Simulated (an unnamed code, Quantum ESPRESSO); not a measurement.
# BN (F-43m): converging a phonon run, part 2 of 2

Which settings are enough for the phonons of BN (F-43m)?

Quantum ESPRESSO 7.5; DFT PBE, scalar-relativistic, plane waves, PseudoDojo norm-conserving pseudopotentials.

So far. Step 23 (Linear response at Γ, conv_thr 1e-12 Ry): The highest optical mode without the LO-TO term lies at 1029.3 cm⁻¹, -0.0 from the run before; 22 response iterations.

## Step 24: The series together: conv_thr (continued)

Shifts of the modes along the series. The frequency less that of the tightest run, optical mode 1 by log10 conv_thr:

```
log10 conv_thr  frequency less that of the tightest run, optical mode 1 (cm⁻¹)
        -12.00                                                               0
        -10.00                                                            0.01
         -8.00                                                            0.04
         -6.00                                                            0.16
         -4.00                                                           -2.73
```

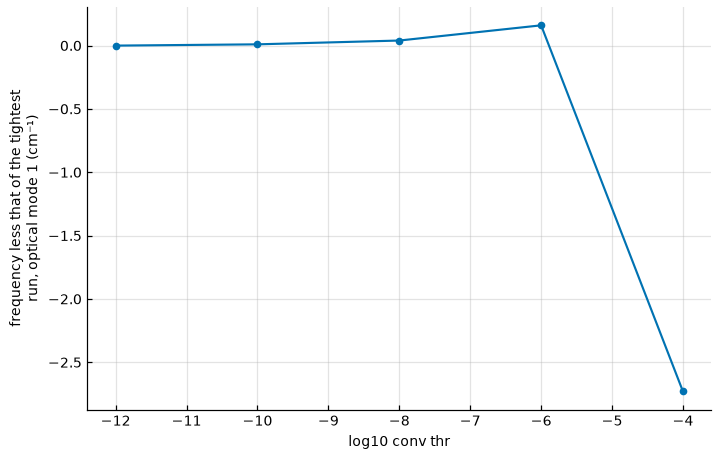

Frequency less that of the tightest run, optical mode 1, plotted against log10 conv_thr.

The optical modes lie up to 2.7 cm⁻¹ from the reference run of the series, and 0.01 cm⁻¹ in the run next to it. These are the frequencies of ph.x before the sum rule.

## Step 25: The same in the unnamed code

A second program on the same cell, potentials, cutoff and meshes tests the implementation of the phonon response, not its convergence. Its field response is summed in its own way. Its k mesh is centred on Γ.

This step: DFT PBE, scalar-relativistic, plane waves, PseudoDojo norm-conserving pseudopotentials (unnamed code).

The input, input.yaml:

```yaml
crystal:
  lattice:
    - [-1.8116642968, 0.0, 1.8116642968]
    - [0.0, 1.8116642968, 1.8116642968]
    - [-1.8116642968, 1.8116642968, 0.0]
  atoms:
    - { symbol: B, position: [0.0, 0.0, 0.0] }
    - { symbol: "N", position: [0.75, 0.75, 0.75] }
kpoints:
  mp_grid: { grid: [12, 12, 12] }
hamiltonian:
  xc: pbe
  pseudopotentials: { kind: nc, accuracy: standard }
scf:
  occupations: { method: fixed }
output:
  eigenvalues: true
basis:
  ecutwfc: 1142.878
phonons:
  method: dfpt
  dielectric: true
  rigid_motions: translations
```

Launch:

```sh
$ dft run input.yaml --threads 2 --pin off --max-ram 4096MiB --backend cpu --events-out ev --progress --plain --runs-dir out
```

It took 18 s on 2 threads of Intel Xeon Platinum 8375C at 2.90GHz (Ice Lake), shared host; peak memory 0.68 GiB; 35 s of CPU time.

Numbers from this step:

| Quantity | Value |
| --- | --- |
| sum-rule residual before enforcement | 1.95e-4 eV/Å² |
| miss of the charge sum rule | 1.57e-6 e |
| mean high-frequency dielectric constant | 4.550 |

Transverse modes. Infrared lines, with heights relative to the strongest:

```
position (cm⁻¹)  label  IR intensity ((D/Å)²/amu), degenerate modes summed, relative
           1029     T2                                                           100
```

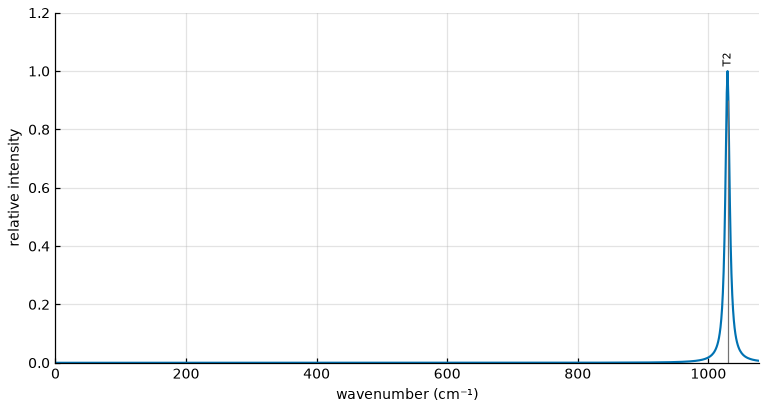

The infrared spectrum, broadened with Lorentzians of width 8 cm⁻¹; bars mark the lines.

## Step 26: Side by side: QE PseudoDojo and the unnamed code, PseudoDojo

Numbers from this step:

* root-mean-square difference: 0.01 cm⁻¹
* largest difference: 0.01 cm⁻¹

Frequencies side by side, by row:

```
q (reciprocal lattice)  mode  QE PseudoDojo (cm⁻¹)  unnamed, PseudoDojo (cm⁻¹)
                 0 0 0     1                     0                          0
                 0 0 0     2                     0                          0
                 0 0 0     3                     0                          0
                 0 0 0     4                  1029                       1029
                 0 0 0     5                  1029                       1029
                 0 0 0     6                  1029                       1029
```

The two runs side by side. Further quantities:

```
                                                                               quantity  QE PseudoDojo  unnamed, PseudoDojo
                                                                                mean ε∞          4.551                4.55
largest Born charge in size (e; the first before, the second after the charge sum rule)           1.91                1.91
                                                       summed IR intensity ((D/Å)²/amu)          41.39               41.39
```

At the zone centre the largest difference (acoustic modes at Γ apart) is 9.7e-4 % of the highest mode.

## Step 27: Summary of results

| Item | Value |
| --- | --- |
| space group after relaxation | F-43m |
| volume per atom | 5.95 Å³ |
| gap on the k-mesh | 4.53 eV |
| highest optical zone-centre mode (no LO-TO term) | 1029 cm⁻¹ |
| highest mode moved by the LO-TO term | 1266 cm⁻¹ |
| mean high-frequency dielectric constant | 4.55 |
| largest Born charge in size (third of the trace) | 1.91 e |
| mean static dielectric constant | 6.89 |
| imaginary optical modes at the zone centre (no q mesh in this session) | none |
| shift between the two tightest values of conv_thr | 0.0100 cm⁻¹ |
| largest difference from the unnamed code, PseudoDojo | 0.01 cm⁻¹ |

**Reading.** The step to the tightest conv_thr moves no mode (acoustic ones at Γ apart) by more than 0.05 cm⁻¹, and from conv_thr 1e-6 on these modes hold within 1 cm⁻¹ of the tightest run. Over the series in conv_thr the highest listed mode runs from 1026.6 to 1029.5 cm⁻¹. Over the series in alpha_mix the highest listed mode runs from 1029.3 to 1029.3 cm⁻¹. At the PBE level the optical modes of BN (F-43m) at the zone centre (no LO-TO term) lie at 1029 cm⁻¹. Along the directions run, the highest mode that the macroscopic field moves lies at 1266 cm⁻¹. Lattice motion raises the mean dielectric constant from 4.551 to 6.886. The Lyddane-Sachs-Teller relation holds: (ωLO/ωTO)² is 1.51 and ε₀/ε∞ is 1.51. QE PseudoDojo and the unnamed code, PseudoDojo agree to 0.01 cm⁻¹ (9.7e-4 % of the highest mode compared) on all solved modes but the acoustic ones at Γ, without the LO-TO term. These are harmonic frequencies at zero temperature: anharmonic shifts and linewidths and thermal expansion are left out. The structure comes from a database and need not be the phase that is stable at ambient conditions.

Computed beside measured:

| quantity | measured | PBE PseudoDojo norm-conserving, Quantum ESPRESSO | PBE PseudoDojo norm-conserving |
| --- | --- | --- | --- |
| lattice constant a (Å) | 3.6152 | 3.623 (+0.2 %) | - |
| Raman mode, TO mode at zone centre (cm⁻¹) | 1053.93 | 1029 (-2.3 %) | 1029 (-2.3 %) |

Measured values from arxiv:cond-mat/0702656 (2007).

Verdict: The lattice constant a is off by +0.2 %: good agreement. The Raman mode is off by -2.3 % at PBE PseudoDojo norm-conserving, Quantum ESPRESSO: good agreement. The grades are ours: good and fair within 0.7 and 1.5 % for the lattice constant a and 3 and 7 % for the Raman mode. Zero-point motion and thermal expansion (measured at up to 300 K) are not in the computed lattice constants and Raman mode.

[Host names and launcher messages were left out of these logs when they were recorded.]

[Logs are printed without paths, hosts, clocks, repeated set-up lines and the standing remarks that a program may print on its own settings, such as how far it seeks lower states.]

[Hosts, paths, dates, database ids (printed as entryN), source tags and the programs' standing remarks are cut or masked in the printed files.]
